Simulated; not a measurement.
# AlH4 (doublet): PBE0, B3LYP over a scan of the distance H2–H3, 6-31G, part 2 of 2

Gaussian basis; 6-31G, all electrons in the functionals. Earlier steps stand in the parts before.

## (12) PBE0, 2.562 Å

in.yaml

```yaml
crystal:
  periodic: [false, false, false]
  atoms:
    - {symbol: Al, position_ang: [-0.001559, 0.000962, -0.130531]}
    - {symbol: H, position_ang: [0.507030, 0.002617, 1.988009]}
    - {symbol: H, position_ang: [-2.052836, -0.033178, 1.889788]}
    - {symbol: H, position_ang: [0.791609, 1.384125, -0.186560]}
    - {symbol: H, position_ang: [0.795920, -1.379314, -0.197053]}
basis:
  gaussian: {orbitals: 6-31G}
magnetization: {spin_polarized: true, initial_magnetization: 1}
hamiltonian: {xc: {name: PBE0}}
output: {forces: true, orbitals: {seedname: orbitals}}
```

The run is started by

```
$ dft run in.yaml --threads 1 --pin off --events-out ev --progress --plain --max-ram 2393MiB
```

Log, shortened:

```text
Functional definition: PBE0
  name "PBE0"
  cite "Adamo & Barone, J. Chem. Phys. 110, 6158 (1999) doi:10.1063/1.478522"
  cite "Perdew, Burke & Ernzerhof, Phys. Rev. Lett. 77, 3865 (1996) doi:10.1103/PhysRevLett.77.3865"
  parent pbe
[...]
267 factors; integrals over basis functions are off by at most 1.5e-4 eV
[...]
mean field -6651.69582117 eV, -244.4453127466 hartree, gradient 2.0e-5 eV, S^2 0.913776; 2 other end points of the search recorded, 0 dependent functions left out
[...]
reference -6651.69585261 eV, -244.4453139019 hartree; 9, 8 occupied and 12, 13 virtual orbitals, 267 factors
Total energy: -6651.69585261 eV, -244.4453139019 hartree
Atom 0 at    -0.001559     0.000962    -0.130531 Å, force     1.216816    -0.013799     3.497510 eV/Å
Atom 1 at     0.507030     0.002617     1.988009 Å, force    -0.931072    -0.008720    -1.154549 eV/Å
Atom 2 at    -2.052836    -0.033178     1.889788 Å, force     0.695191     0.014566    -0.682458 eV/Å
Atom 3 at     0.791609     1.384125    -0.186560 Å, force    -0.491628     0.446405    -0.831656 eV/Å
Atom 4 at     0.795920    -1.379314    -0.197053 Å, force    -0.489308    -0.438452    -0.828847 eV/Å
Dipole moment:    -0.234770     0.003321    -0.597836 e Å
```

Wall time 0.96 s (1 thread of Arm Neoverse V1, shared host).

From the report: ⟨S²⟩ of the determinant 0.914 (pure doublet: 0.75).

From 0.766 Å: +3.468 eV.

## (13) B3LYP, 0.604 Å

in.yaml

```yaml
crystal:
  periodic: [false, false, false]
  atoms:
    - {symbol: Al, position_ang: [-0.065141, 0.000073, -0.132971]}
    - {symbol: H, position_ang: [0.443448, 0.001728, 1.985569]}
    - {symbol: H, position_ang: [-0.160049, -0.006711, 1.962413]}
    - {symbol: H, position_ang: [0.728027, 1.383236, -0.189000]}
    - {symbol: H, position_ang: [0.732338, -1.380203, -0.199493]}
basis:
  gaussian: {orbitals: 6-31G}
magnetization: {spin_polarized: true, initial_magnetization: 1}
hamiltonian: {xc: {name: B3LYP}}
```

Launched as before.

Log, shortened:

```text
Functional definition: B3LYP
  name "B3LYP"
  cite "Stephens, Devlin, Chabalowski & Frisch, J. Phys. Chem. 98, 11623 (1994) doi:10.1021/j100096a001"
  cite "Becke, Phys. Rev. A 38, 3098 (1988) doi:10.1103/PhysRevA.38.3098"
  cite "Lee, Yang & Parr, Phys. Rev. B 37, 785 (1988) doi:10.1103/PhysRevB.37.785"
  cite "Vosko, Wilk & Nusair, Can. J. Phys. 58, 1200 (1980) doi:10.1139/p80-159"
[...]
266 factors; integrals over basis functions are off by at most 1.3e-3 eV
[...]
mean field -6658.78378287 eV, -244.7057905348 hartree, gradient 2.9e-5 eV, S^2 0.750428; 0 other end points of the search recorded, 0 dependent functions left out
reference -6658.78400593 eV, -244.7057987320 hartree; 9, 8 occupied and 12, 13 virtual orbitals, 266 factors
Total energy: -6658.78400593 eV, -244.7057987320 hartree
```

Wall time 0.75 s (1 thread of Arm Neoverse V1, shared host).

From the report: ⟨S²⟩ of the determinant 0.750 (pure doublet: 0.75).

## (14) B3LYP, 0.698 Å

in.yaml

```yaml
crystal:
  periodic: [false, false, false]
  atoms:
    - {symbol: Al, position_ang: [-0.062089, 0.000116, -0.132854]}
    - {symbol: H, position_ang: [0.446500, 0.001771, 1.985686]}
    - {symbol: H, position_ang: [-0.250918, -0.007981, 1.958927]}
    - {symbol: H, position_ang: [0.731079, 1.383279, -0.188883]}
    - {symbol: H, position_ang: [0.735390, -1.380160, -0.199376]}
basis:
  gaussian: {orbitals: 6-31G}
magnetization: {spin_polarized: true, initial_magnetization: 1}
hamiltonian: {xc: {name: B3LYP}}
```

Same command.

Log, shortened:

```text
Functional definition: B3LYP
  name "B3LYP"
  cite "Stephens, Devlin, Chabalowski & Frisch, J. Phys. Chem. 98, 11623 (1994) doi:10.1021/j100096a001"
  cite "Becke, Phys. Rev. A 38, 3098 (1988) doi:10.1103/PhysRevA.38.3098"
  cite "Lee, Yang & Parr, Phys. Rev. B 37, 785 (1988) doi:10.1103/PhysRevB.37.785"
  cite "Vosko, Wilk & Nusair, Can. J. Phys. 58, 1200 (1980) doi:10.1139/p80-159"
[...]
266 factors; integrals over basis functions are off by at most 1.2e-3 eV
[...]
mean field -6659.26061346 eV, -244.7233137359 hartree, gradient 2.7e-5 eV, S^2 0.750443; 0 other end points of the search recorded, 0 dependent functions left out
reference -6659.26083795 eV, -244.7233219857 hartree; 9, 8 occupied and 12, 13 virtual orbitals, 266 factors
Total energy: -6659.26083795 eV, -244.7233219857 hartree
```

It took 0.75 s on 1 thread of Arm Neoverse V1, shared host.

From the report: ⟨S²⟩ of the determinant 0.750 (pure doublet: 0.75).

## (15) B3LYP, 0.766 Å

in.yaml

```yaml
crystal:
  periodic: [false, false, false]
  atoms:
    - {symbol: Al, position_ang: [-0.059867, 0.000147, -0.132768]}
    - {symbol: H, position_ang: [0.448722, 0.001802, 1.985772]}
    - {symbol: H, position_ang: [-0.317066, -0.008906, 1.956389]}
    - {symbol: H, position_ang: [0.733301, 1.383310, -0.188797]}
    - {symbol: H, position_ang: [0.737612, -1.380129, -0.199290]}
basis:
  gaussian: {orbitals: 6-31G}
magnetization: {spin_polarized: true, initial_magnetization: 1}
hamiltonian: {xc: {name: B3LYP}}
```

Same command.

Log, shortened:

```text
Functional definition: B3LYP
  name "B3LYP"
  cite "Stephens, Devlin, Chabalowski & Frisch, J. Phys. Chem. 98, 11623 (1994) doi:10.1021/j100096a001"
  cite "Becke, Phys. Rev. A 38, 3098 (1988) doi:10.1103/PhysRevA.38.3098"
  cite "Lee, Yang & Parr, Phys. Rev. B 37, 785 (1988) doi:10.1103/PhysRevB.37.785"
  cite "Vosko, Wilk & Nusair, Can. J. Phys. 58, 1200 (1980) doi:10.1139/p80-159"
[...]
266 factors; integrals over basis functions are off by at most 1.1e-3 eV
[...]
mean field -6659.32137164 eV, -244.7255465576 hartree, gradient 2.9e-5 eV, S^2 0.750474; 0 other end points of the search recorded, 0 dependent functions left out
reference -6659.32159690 eV, -244.7255548360 hartree; 9, 8 occupied and 12, 13 virtual orbitals, 266 factors
Total energy: -6659.32159690 eV, -244.7255548360 hartree
```

It took 0.75 s on 1 thread of Arm Neoverse V1, shared host.

From the report: ⟨S²⟩ of the determinant 0.750 (pure doublet: 0.75).

## (16) B3LYP, 0.846 Å

in.yaml

```yaml
crystal:
  periodic: [false, false, false]
  atoms:
    - {symbol: Al, position_ang: [-0.057283, 0.000183, -0.132669]}
    - {symbol: H, position_ang: [0.451306, 0.001838, 1.985871]}
    - {symbol: H, position_ang: [-0.393989, -0.009982, 1.953437]}
    - {symbol: H, position_ang: [0.735885, 1.383346, -0.188698]}
    - {symbol: H, position_ang: [0.740196, -1.380093, -0.199191]}
basis:
  gaussian: {orbitals: 6-31G}
magnetization: {spin_polarized: true, initial_magnetization: 1}
hamiltonian: {xc: {name: B3LYP}}
```

The command is unchanged.

Log, shortened:

```text
Functional definition: B3LYP
  name "B3LYP"
  cite "Stephens, Devlin, Chabalowski & Frisch, J. Phys. Chem. 98, 11623 (1994) doi:10.1021/j100096a001"
  cite "Becke, Phys. Rev. A 38, 3098 (1988) doi:10.1103/PhysRevA.38.3098"
  cite "Lee, Yang & Parr, Phys. Rev. B 37, 785 (1988) doi:10.1103/PhysRevB.37.785"
  cite "Vosko, Wilk & Nusair, Can. J. Phys. 58, 1200 (1980) doi:10.1139/p80-159"
[...]
266 factors; integrals over basis functions are off by at most 9.8e-4 eV
[...]
mean field -6659.21879664 eV, -244.7217769959 hartree, gradient 7.2e-5 eV, S^2 0.750554; 0 other end points of the search recorded, 0 dependent functions left out
reference -6659.21902250 eV, -244.7217852963 hartree; 9, 8 occupied and 12, 13 virtual orbitals, 266 factors
Total energy: -6659.21902250 eV, -244.7217852963 hartree
```

Run time: 0.75 s. Hardware: 1 thread of Arm Neoverse V1, shared host.

From the report: ⟨S²⟩ of the determinant 0.751 (pure doublet: 0.75).

From 0.766 Å: +0.103 eV.

## (17) B3LYP, 0.944 Å

in.yaml

```yaml
crystal:
  periodic: [false, false, false]
  atoms:
    - {symbol: Al, position_ang: [-0.054100, 0.000227, -0.132547]}
    - {symbol: H, position_ang: [0.454489, 0.001882, 1.985993]}
    - {symbol: H, position_ang: [-0.488725, -0.011307, 1.949802]}
    - {symbol: H, position_ang: [0.739068, 1.383390, -0.188576]}
    - {symbol: H, position_ang: [0.743379, -1.380049, -0.199069]}
basis:
  gaussian: {orbitals: 6-31G}
magnetization: {spin_polarized: true, initial_magnetization: 1}
hamiltonian: {xc: {name: B3LYP}}
```

Same command.

Log, shortened:

```text
Functional definition: B3LYP
  name "B3LYP"
  cite "Stephens, Devlin, Chabalowski & Frisch, J. Phys. Chem. 98, 11623 (1994) doi:10.1021/j100096a001"
  cite "Becke, Phys. Rev. A 38, 3098 (1988) doi:10.1103/PhysRevA.38.3098"
  cite "Lee, Yang & Parr, Phys. Rev. B 37, 785 (1988) doi:10.1103/PhysRevB.37.785"
  cite "Vosko, Wilk & Nusair, Can. J. Phys. 58, 1200 (1980) doi:10.1139/p80-159"
[...]
266 factors; integrals over basis functions are off by at most 8.4e-4 eV
[...]
mean field -6658.95291939 eV, -244.7120061871 hartree, gradient 5.6e-5 eV, S^2 0.750779; 0 other end points of the search recorded, 0 dependent functions left out
reference -6658.95314552 eV, -244.7120144974 hartree; 9, 8 occupied and 12, 13 virtual orbitals, 266 factors
Total energy: -6658.95314552 eV, -244.7120144974 hartree
```

Wall time 0.79 s (1 thread of Arm Neoverse V1, shared host).

From the report: ⟨S²⟩ of the determinant 0.751 (pure doublet: 0.75).

From 0.766 Å: +0.368 eV.

## (18) B3LYP, 1.046 Å

in.yaml

```yaml
crystal:
  periodic: [false, false, false]
  atoms:
    - {symbol: Al, position_ang: [-0.050788, 0.000274, -0.132420]}
    - {symbol: H, position_ang: [0.457801, 0.001929, 1.986120]}
    - {symbol: H, position_ang: [-0.587328, -0.012685, 1.946019]}
    - {symbol: H, position_ang: [0.742380, 1.383437, -0.188449]}
    - {symbol: H, position_ang: [0.746691, -1.380002, -0.198942]}
basis:
  gaussian: {orbitals: 6-31G}
magnetization: {spin_polarized: true, initial_magnetization: 1}
hamiltonian: {xc: {name: B3LYP}}
```

Same command.

Log, shortened:

```text
Functional definition: B3LYP
  name "B3LYP"
  cite "Stephens, Devlin, Chabalowski & Frisch, J. Phys. Chem. 98, 11623 (1994) doi:10.1021/j100096a001"
  cite "Becke, Phys. Rev. A 38, 3098 (1988) doi:10.1103/PhysRevA.38.3098"
  cite "Lee, Yang & Parr, Phys. Rev. B 37, 785 (1988) doi:10.1103/PhysRevB.37.785"
  cite "Vosko, Wilk & Nusair, Can. J. Phys. 58, 1200 (1980) doi:10.1139/p80-159"
[...]
266 factors; integrals over basis functions are off by at most 7.7e-4 eV
[...]
mean field -6658.60717378 eV, -244.6993002703 hartree, gradient 1.5e-5 eV, S^2 0.751312; 0 other end points of the search recorded, 0 dependent functions left out
reference -6658.60739964 eV, -244.6993085704 hartree; 9, 8 occupied and 12, 13 virtual orbitals, 266 factors
Total energy: -6658.60739964 eV, -244.6993085704 hartree
```

Wall time 0.81 s (1 thread of Arm Neoverse V1, shared host).

From the report: ⟨S²⟩ of the determinant 0.751 (pure doublet: 0.75).

From 0.766 Å: +0.714 eV.

## (19) B3LYP, 1.232 Å

in.yaml

```yaml
crystal:
  periodic: [false, false, false]
  atoms:
    - {symbol: Al, position_ang: [-0.044748, 0.000358, -0.132188]}
    - {symbol: H, position_ang: [0.463841, 0.002013, 1.986352]}
    - {symbol: H, position_ang: [-0.767133, -0.015200, 1.939120]}
    - {symbol: H, position_ang: [0.748420, 1.383521, -0.188217]}
    - {symbol: H, position_ang: [0.752731, -1.379918, -0.198710]}
basis:
  gaussian: {orbitals: 6-31G}
magnetization: {spin_polarized: true, initial_magnetization: 1}
hamiltonian: {xc: {name: B3LYP}}
```

Launched as before.

Log, shortened:

```text
Functional definition: B3LYP
  name "B3LYP"
  cite "Stephens, Devlin, Chabalowski & Frisch, J. Phys. Chem. 98, 11623 (1994) doi:10.1021/j100096a001"
  cite "Becke, Phys. Rev. A 38, 3098 (1988) doi:10.1103/PhysRevA.38.3098"
  cite "Lee, Yang & Parr, Phys. Rev. B 37, 785 (1988) doi:10.1103/PhysRevB.37.785"
  cite "Vosko, Wilk & Nusair, Can. J. Phys. 58, 1200 (1980) doi:10.1139/p80-159"
[...]
266 factors; integrals over basis functions are off by at most 7.4e-4 eV
[...]
mean field -6657.97597082 eV, -244.6761039895 hartree, gradient 4.3e-5 eV, S^2 0.753757; 0 other end points of the search recorded, 0 dependent functions left out
reference -6657.97619464 eV, -244.6761122148 hartree; 9, 8 occupied and 12, 13 virtual orbitals, 266 factors
Total energy: -6657.97619464 eV, -244.6761122148 hartree
```

It took 0.87 s on 1 thread of Arm Neoverse V1, shared host.

From the report: ⟨S²⟩ of the determinant 0.754 (pure doublet: 0.75).

From 0.766 Å: +1.345 eV.

## (20) B3LYP, 1.391 Å

in.yaml

```yaml
crystal:
  periodic: [false, false, false]
  atoms:
    - {symbol: Al, position_ang: [-0.039585, 0.000430, -0.131990]}
    - {symbol: H, position_ang: [0.469004, 0.002085, 1.986550]}
    - {symbol: H, position_ang: [-0.920837, -0.017349, 1.933222]}
    - {symbol: H, position_ang: [0.753583, 1.383593, -0.188019]}
    - {symbol: H, position_ang: [0.757894, -1.379846, -0.198512]}
basis:
  gaussian: {orbitals: 6-31G}
magnetization: {spin_polarized: true, initial_magnetization: 1}
hamiltonian: {xc: {name: B3LYP}}
```

Launched as before.

Log, shortened:

```text
Functional definition: B3LYP
  name "B3LYP"
  cite "Stephens, Devlin, Chabalowski & Frisch, J. Phys. Chem. 98, 11623 (1994) doi:10.1021/j100096a001"
  cite "Becke, Phys. Rev. A 38, 3098 (1988) doi:10.1103/PhysRevA.38.3098"
  cite "Lee, Yang & Parr, Phys. Rev. B 37, 785 (1988) doi:10.1103/PhysRevB.37.785"
  cite "Vosko, Wilk & Nusair, Can. J. Phys. 58, 1200 (1980) doi:10.1139/p80-159"
[...]
266 factors; integrals over basis functions are off by at most 6.2e-4 eV
[...]
mean field -6657.52444615 eV, -244.6595107638 hartree, gradient 5.6e-5 eV, S^2 0.757191; 0 other end points of the search recorded, 0 dependent functions left out
reference -6657.52466759 eV, -244.6595189018 hartree; 9, 8 occupied and 12, 13 virtual orbitals, 266 factors
Total energy: -6657.52466759 eV, -244.6595189018 hartree
```

It took 0.84 s on 1 thread of Arm Neoverse V1, shared host.

From the report: ⟨S²⟩ of the determinant 0.757 (pure doublet: 0.75).

From 0.766 Å: +1.797 eV.

## (21) B3LYP, 1.722 Å

in.yaml

```yaml
crystal:
  periodic: [false, false, false]
  atoms:
    - {symbol: Al, position_ang: [-0.028836, 0.000581, -0.131578]}
    - {symbol: H, position_ang: [0.479753, 0.002236, 1.986962]}
    - {symbol: H, position_ang: [-1.240813, -0.021823, 1.920945]}
    - {symbol: H, position_ang: [0.764332, 1.383744, -0.187607]}
    - {symbol: H, position_ang: [0.768643, -1.379695, -0.198100]}
basis:
  gaussian: {orbitals: 6-31G}
magnetization: {spin_polarized: true, initial_magnetization: 1}
hamiltonian: {xc: {name: B3LYP}}
```

The command is unchanged.

Log, shortened:

```text
Functional definition: B3LYP
  name "B3LYP"
  cite "Stephens, Devlin, Chabalowski & Frisch, J. Phys. Chem. 98, 11623 (1994) doi:10.1021/j100096a001"
  cite "Becke, Phys. Rev. A 38, 3098 (1988) doi:10.1103/PhysRevA.38.3098"
  cite "Lee, Yang & Parr, Phys. Rev. B 37, 785 (1988) doi:10.1103/PhysRevB.37.785"
  cite "Vosko, Wilk & Nusair, Can. J. Phys. 58, 1200 (1980) doi:10.1139/p80-159"
[...]
266 factors; integrals over basis functions are off by at most 2.0e-4 eV
[...]
mean field -6656.85985513 eV, -244.6350874945 hartree, gradient 3.9e-5 eV, S^2 0.759548; 0 other end points of the search recorded, 0 dependent functions left out
reference -6656.86007445 eV, -244.6350955543 hartree; 9, 8 occupied and 12, 13 virtual orbitals, 266 factors
Total energy: -6656.86007445 eV, -244.6350955543 hartree
```

It took 0.9 s on 1 thread of Arm Neoverse V1, shared host.

From the report: ⟨S²⟩ of the determinant 0.760 (pure doublet: 0.75).

From 0.766 Å: +2.462 eV.

## (22) B3LYP, 2.077 Å

in.yaml

```yaml
crystal:
  periodic: [false, false, false]
  atoms:
    - {symbol: Al, position_ang: [-0.017308, 0.000742, -0.131135]}
    - {symbol: H, position_ang: [0.491281, 0.002397, 1.987405]}
    - {symbol: H, position_ang: [-1.583989, -0.026622, 1.907777]}
    - {symbol: H, position_ang: [0.775860, 1.383905, -0.187164]}
    - {symbol: H, position_ang: [0.780171, -1.379534, -0.197657]}
basis:
  gaussian: {orbitals: 6-31G}
magnetization: {spin_polarized: true, initial_magnetization: 1}
hamiltonian: {xc: {name: B3LYP}}
```

Launched as before.

Log, shortened:

```text
Functional definition: B3LYP
  name "B3LYP"
  cite "Stephens, Devlin, Chabalowski & Frisch, J. Phys. Chem. 98, 11623 (1994) doi:10.1021/j100096a001"
  cite "Becke, Phys. Rev. A 38, 3098 (1988) doi:10.1103/PhysRevA.38.3098"
  cite "Lee, Yang & Parr, Phys. Rev. B 37, 785 (1988) doi:10.1103/PhysRevB.37.785"
  cite "Vosko, Wilk & Nusair, Can. J. Phys. 58, 1200 (1980) doi:10.1139/p80-159"
[...]
267 factors; integrals over basis functions are off by at most 1.5e-4 eV
[...]
mean field -6656.37512740 eV, -244.6172740787 hartree, gradient 2.2e-5 eV, S^2 0.772316; 2 other end points of the search recorded, 0 dependent functions left out
reference -6656.37535252 eV, -244.6172823519 hartree; 9, 8 occupied and 12, 13 virtual orbitals, 267 factors
Total energy: -6656.37535252 eV, -244.6172823519 hartree
```

It took 1.2 s on 1 thread of Arm Neoverse V1, shared host.

From the report: ⟨S²⟩ of the determinant 0.772 (pure doublet: 0.75).

From 0.766 Å: +2.946 eV.

## (23) B3LYP, 2.562 Å

in.yaml

```yaml
crystal:
  periodic: [false, false, false]
  atoms:
    - {symbol: Al, position_ang: [-0.001559, 0.000962, -0.130531]}
    - {symbol: H, position_ang: [0.507030, 0.002617, 1.988009]}
    - {symbol: H, position_ang: [-2.052836, -0.033178, 1.889788]}
    - {symbol: H, position_ang: [0.791609, 1.384125, -0.186560]}
    - {symbol: H, position_ang: [0.795920, -1.379314, -0.197053]}
basis:
  gaussian: {orbitals: 6-31G}
magnetization: {spin_polarized: true, initial_magnetization: 1}
hamiltonian: {xc: {name: B3LYP}}
```

Same command.

Log, shortened:

```text
Functional definition: B3LYP
  name "B3LYP"
  cite "Stephens, Devlin, Chabalowski & Frisch, J. Phys. Chem. 98, 11623 (1994) doi:10.1021/j100096a001"
  cite "Becke, Phys. Rev. A 38, 3098 (1988) doi:10.1103/PhysRevA.38.3098"
  cite "Lee, Yang & Parr, Phys. Rev. B 37, 785 (1988) doi:10.1103/PhysRevB.37.785"
  cite "Vosko, Wilk & Nusair, Can. J. Phys. 58, 1200 (1980) doi:10.1139/p80-159"
[...]
267 factors; integrals over basis functions are off by at most 1.5e-4 eV
[...]
mean field -6655.92162822 eV, -244.6006082914 hartree, gradient 2.6e-5 eV, S^2 0.876933; 2 other end points of the search recorded, 0 dependent functions left out
reference -6655.92186090 eV, -244.6006168423 hartree; 9, 8 occupied and 12, 13 virtual orbitals, 267 factors
Total energy: -6655.92186090 eV, -244.6006168423 hartree
```

Wall time 1.1 s (1 thread of Arm Neoverse V1, shared host).

From the report: ⟨S²⟩ of the determinant 0.877 (pure doublet: 0.75).

From 0.766 Å: +3.400 eV.

## (24) The comparison

The yardstick is full CI for this spin, exact in this basis with these frozen cores. It comes from earlier runs at the same points. Energies in eV, counted from 0.766 Å; blanks weren't run or aren't comparable.

```tsv
level	0.604 Å	0.698 Å	0.766 Å	0.846 Å	0.944 Å	1.046 Å	1.232 Å	1.391 Å	1.722 Å	2.077 Å	2.562 Å
FCI	0.526	0.055	0.000	0.109	0.382	0.735	1.383	1.844	2.460	2.829	3.197
PBE0	0.558	0.069	0.000	0.095	0.353	0.694	1.327	1.790	2.488	3.010	3.468
B3LYP	0.538	0.061	0.000	0.103	0.368	0.714	1.345	1.797	2.462	2.946	3.400
```

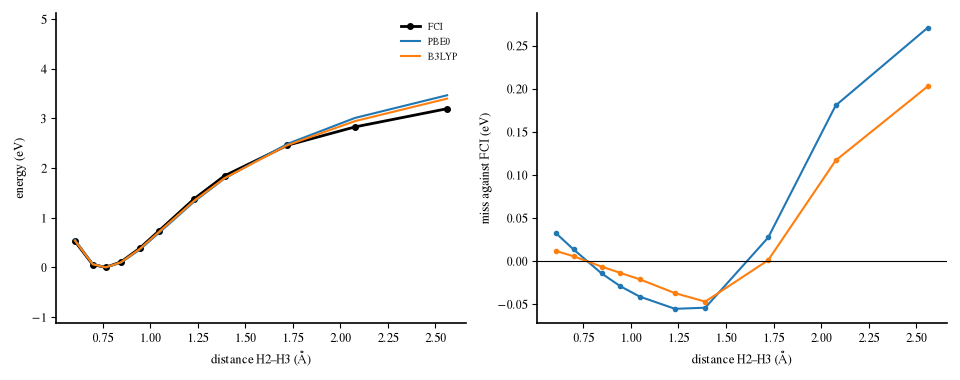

Left: the curves (the axis may cut off levels that run far away). Right: misses against FCI, in the same colours.

Largest miss and mean time a point (FCI took 5.7 s a point; shared hosts):

```tsv
level	largest miss (eV)	where	time a point
PBE0	+0.271	2.562 Å	0.85 s
B3LYP	+0.203	2.562 Å	0.87 s
```

## (25) Summary of results

The summary covers parts 1 to 2.

| quantity | value |
| --- | --- |
| span of the FCI curve | 3.197 eV |
| largest miss, PBE0 | +0.271 eV (2.562 Å) |
| largest miss, B3LYP | +0.203 eV (2.562 Å) |

Of the functionals, B3LYP keep the smallest largest miss at the points compared (at most 0.203 eV) and PBE0 strays most (0.271 eV, at 2.562 Å). Functionals and the yardstick converge differently with the basis, so part of each miss in 6-31G is the basis.
